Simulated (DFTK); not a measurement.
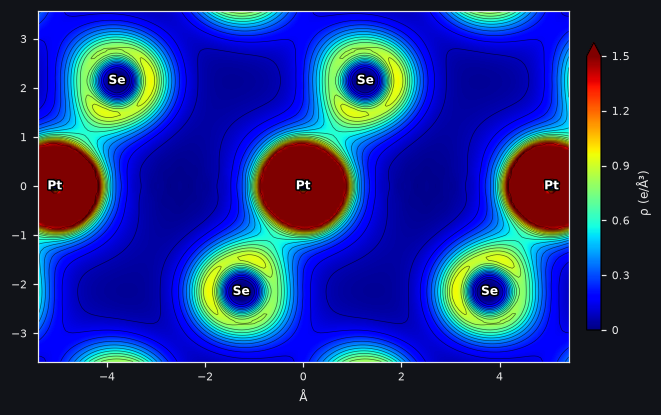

*PtSe$_{2}$. Valence charge density (pseudo) on the (110) plane of the conventional cell.*

Space group P-3m1; computed pressure about −3 GPa in this cell.

The calculation used DFTK, Kohn-Sham DFT of a periodic cell, LDA, cp2k.nc.sr.LDA.v0_1.semicore.gth.

Core electrons are replaced by pseudopotentials, and the valence fields are smoothed inside the atomic spheres.

```
Pt Se
1.0
     3.72400    0.00000    0.00000
    -1.86200    3.22508    0.00000
     0.00000    0.00000    5.06200
Pt Se
1 2
Direct
  0.00000 0.00000 0.00000
  0.66667 0.33333 0.75000
  0.33333 0.66667 0.25000
```

Question: What does the map show?

Answer:
- The section cuts through Pt and Se sites.
- Pt–Se (2.49 Å): ρ at the midpoint is about 0.59 e/Å³.
- Between the atoms the lowest density in this plane is 0.02 e/Å³.

Cost: the LDA band structure behind this (3 atoms in its input) needed 2.5 min of wall time on one thread of Intel Xeon Platinum 8488C (Sapphire Rapids). Command: `julia --threads=1 run.jl`. The host was shared, so the time is rough.
